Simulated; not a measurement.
**Gd2Ti2O7: checking a spin model with pencil and paper**

Given the computed couplings of Gd2Ti2O7, work out by hand what they imply, and check the program's own numbers.

Main program and level: unnamed code; PBEsol with U = 6 eV on Gd f and U = 3 eV on Ti d; plane-wave spin-polarised DFT, collinear, default PAW files, exchange couplings from one run's states.

The experiments to compare with:

“Transition to Long Range Magnetic Order in the Highly Frustrated Insulating Pyrochlore Antiferromagnet Gd2Ti2O7” (1999, arxiv:cond-mat/9906043) reports for Gd2Ti2O7, cubic pyrochlore, by quasiadiabatic calorimetry (polycrystalline pellet): ordering temperature (transition to long range magnetic order, heat capacity maximum) 0.97 K [strongly frustrated; short range order persists far above the transition].

In doubt: couplings from runs with rigid moments are approximate, which bears on exchange couplings and what follows from them.

**1. The starting structure**

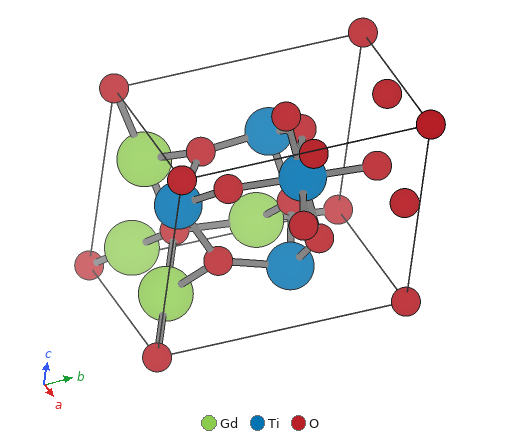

Start, viewed slightly off an axis; gadolinium green, titanium blue, oxygen red. Bonds to atoms that aren't drawn are left out. Some periodic images of atoms are drawn too.

**2. What the run gave**

input.yaml

```yaml
crystal:
  lattice:
    - [0.0, 5.09341115, 5.09341115]
    - [5.09341115, 0.0, 5.09341115]
    - [5.09341115, 5.09341115, 0.0]
  atoms:
    - { symbol: Gd, position: [0.125, 0.125, 0.625], spin: 6.8 }
    - { symbol: Gd, position: [0.125, 0.625, 0.125], spin: -6.8 }
    - { symbol: Gd, position: [0.625, 0.125, 0.125], spin: -6.8 }
    - { symbol: Gd, position: [0.125, 0.125, 0.125], spin: 6.8 }
    - { symbol: Ti, position: [0.625, 0.625, 0.125] }
    - { symbol: Ti, position: [0.625, 0.125, 0.625] }
    - { symbol: Ti, position: [0.125, 0.625, 0.625] }
    - { symbol: Ti, position: [0.625, 0.625, 0.625] }
    - { symbol: O, position: [0.25, 0.25, 0.25] }
    - { symbol: O, position: [0.0, 0.0, 0.0] }
    - { symbol: O, position: [0.54713289, 0.95286711, 0.54713289] }
    - { symbol: O, position: [0.29713289, 0.70286711, 0.29713289] }
    - { symbol: O, position: [0.54713289, 0.54713289, 0.95286711] }
    - { symbol: O, position: [0.95286711, 0.54713289, 0.54713289] }
    - { symbol: O, position: [0.54713289, 0.95286711, 0.95286711] }
    - { symbol: O, position: [0.95286711, 0.95286711, 0.54713289] }
    - { symbol: O, position: [0.95286711, 0.54713289, 0.95286711] }
    - { symbol: O, position: [0.70286711, 0.29713289, 0.29713289] }
    - { symbol: O, position: [0.29713289, 0.70286711, 0.70286711] }
    - { symbol: O, position: [0.70286711, 0.29713289, 0.70286711] }
    - { symbol: O, position: [0.29713289, 0.29713289, 0.70286711] }
    - { symbol: O, position: [0.70286711, 0.70286711, 0.29713289] }
magnetization:
  spin_polarized: true
kpoints:
  mp_grid: { grid: [4, 4, 4] }
  band_path:
    path:
      - [0.0, 0.0, 0.0]
      - [0.5, 0.0, 0.0]
      - [0.5, 0.5, 0.0]
      - [0.0, 0.0, 0.0]
      - [0.0, 0.0, 0.5]
      - [0.5, 0.5, 0.5]
      - [0.0, 0.5, 0.0]
    npoints: 11
hamiltonian:
  xc: pbesol
  hubbard:
    sites:
      - { species: Gd, l: f, u_eff: 6.0, starting_ns: occupation_matrices }
      - { species: Ti, l: d, u_eff: 3.0, starting_ns: occupation_matrices }
    projectors: ortho-atomic
scf:
  occupations: { method: fermi_dirac, width: 0.1 }
  lower_state_search: "off"
output:
  write_bands: true
  eigenstates:
    nscf_kmesh: { grid: [4, 4, 4] }
    top_band: c306
    exchange_couplings: { magnetic: [{ species: Gd }] }
checkpoint:
  read: ground.run
```

On the command line:

```console
$ dft run input.yaml --threads 32 --pin off --max-ram 92160MiB --backend cuda --events-out ev --progress --plain --runs-dir out --max-vram 78GiB
```

Numbers of over 12 decimals in the logs are rounded to 6 here.

Log:

```text
[...]
k-point 35 ↓: bands = ["-46.1041", "-46.1008", "-46.0985", "-46.0982", "-32.1922", "-32.1628", "-29.1291", "-29.1282", "-22.5065", "-22.4779", "-22.4769", "-22.4488", "-22.4386", "-22.4324", "-22.4314", "-22.4307", "-22.4301", "-22.3902", "-22.3891", "-22.3877", "-10.9410", "-9.8959", "-9.7846", "-9.7833", "-9.7177", "-9.4831", "-8.7346", "-8.0832", "-7.7857", "-7.7369", "-7.7368", "-7.6831", "-5.9422", "-5.9312",  [...]
Occupation matrices written to <dir>
[key lines of the parts left out:]
SCF converged after 18 iterations
```

Run time: 59 s. Hardware: 1 × NVIDIA GB200 with 32 threads of Arm Neoverse V2, shared host; peak memory 8.1 GiB.

This run about the antiferromagnetic state, at constrained moments, gave the couplings below. The convention is E = −Σ J_ij e_i·e_j over ordered pairs of unit vectors, so every pair counts twice and J > 0 favours parallel moments. The Gd atoms that carry the moments see the same couplings, so one of them stands for all; s is +1 for neighbours whose moment is parallel in this state and −1 for opposed ones.

| distance (Å) | neighbours z | s | J (meV) |
| --- | --- | --- | --- |
| 3.60 | 4 | -1 | -0.125 |
| 3.60 | 2 | +1 | -0.0498 |
| 6.24 | 8 | -1 | 0.00063 |
| 6.24 | 4 | +1 | 0.00069 |
| 7.20 | 6 | +1 | -0.00528 |
| 7.20 | 6 | +1 | 0.00109 |

Shells beyond 7.20 Å are left out: from this cut on the running sum stays, over the next shells, within 2.5 % of the sum out to 8.1 Å, so closeness to the program's value is partly built in; the exercise shows the formula.

**3. Mean-field temperature**

Replace the neighbours of one spin by their thermal mean, ⟨e_j⟩ = s_j m ẑ. Since each pair enters the energy twice, the spin feels E = −h e_z with h = 2 J₀ m and J₀ = Σ z s J. A classical unit vector in this field has m = L(h/k_BT), and the Langevin function starts as L(x) ≈ x/3. A solution with m ≠ 0 first appears where 2 J₀/(3 k_BT) = 1.

| distance (Å) | z × s × J | term (meV) | running J₀ (meV) | 2 J₀/3k_B (K) |
| --- | --- | --- | --- | --- |
| 3.60 | 4 × (-1) × (-0.125) | 0.5 | 0.5 | 3.87 |
| 3.60 | 2 × (+1) × (-0.0498) | -0.0996 | 0.400 | 3.10 |
| 6.24 | 8 × (-1) × (0.00063) | -0.00504 | 0.395 | 3.06 |
| 6.24 | 4 × (+1) × (0.00069) | 0.00276 | 0.398 | 3.08 |
| 7.20 | 6 × (+1) × (-0.00528) | -0.0317 | 0.366 | 2.84 |
| 7.20 | 6 × (+1) × (0.00109) | 0.00654 | 0.373 | 2.89 |

With k_B = 0.08617 meV/K: T = 2 × 0.3730 / (3 × 0.08617) = 2.89 K. The program, summing all shells, gives 2.89 K.

**4. Outcome**

| Quantity | Value |
| --- | --- |
| J₀ from the table | 0.373 meV |
| mean-field temperature by hand | 2.89 K |
| mean-field temperature of the program | 2.89 K |

The table gives J₀ = 0.373 meV and a mean-field temperature of 2.89 K, 0.019 % from the program's value. Summed by distance, the neighbours at 3.60 Å support the order most, with 0.400 meV. The negative terms, 3 of 6, work against the order and lower J₀ by 0.136 meV together. Fluctuations lower the estimate: 1.04 K by Tyablikov, against 2.89 K in mean field.

To bear in mind: The temperatures are classical; the common factor (S+1)/S = 1.3 would raise each of them and widen every miss. In sibling runs with other settings (the kind of rotation, the Hubbard U, the functional and Hund's J; 6 of 6 at rigid moments) this order is in none of them the lowest by its couplings. This exercise is set only for crystals whose listed pairs give the program's mean-field value within 4 %, so that agreement is no test of the method. Temperatures are for classical spins of fixed length. Couplings of f moments are uncertain: rigid ones can be several times the constrained ones, and both can miss. The cell is a computed entry of a database, at its computed volume; whether it is the phase that this substance takes at low temperature was not checked, so the results belong to this structure alone. The program's own search for lower states was off in the run that this rests on. The 4f shell is half filled, so it carries no orbital moment to first order.

Comparison with the measured values:

| quantity | measured | mean field, by hand | Tyablikov |
| --- | --- | --- | --- |
| ordering temperature (K) | 0.97 | 2.9 (+197.5 %) | 1.0 (+7.4 %) |

Measured values from arxiv:cond-mat/9906043 (1999).

How well it matches: For the ordering temperature, of the levels listed nearest comes Tyablikov (+7.4 %) and farthest mean field, by hand (+197.5 %). No cell relaxation is part of this session.

[Logs and program files are shortened in this print: banners, set-up blocks, solver, clock and traceback lines can be left out without a mark of their own.]

[Logs are printed without paths, hosts, clocks, repeated set-up lines and the standing remarks that a program may print on its own settings, such as how far it seeks lower states.]

[Hosts, paths, dates, database ids (printed as entryN), source tags and the programs' standing remarks are cut or masked in the printed files.]

[Where a cell is said to come from a database of computed structures, the database is the Materials Project.]
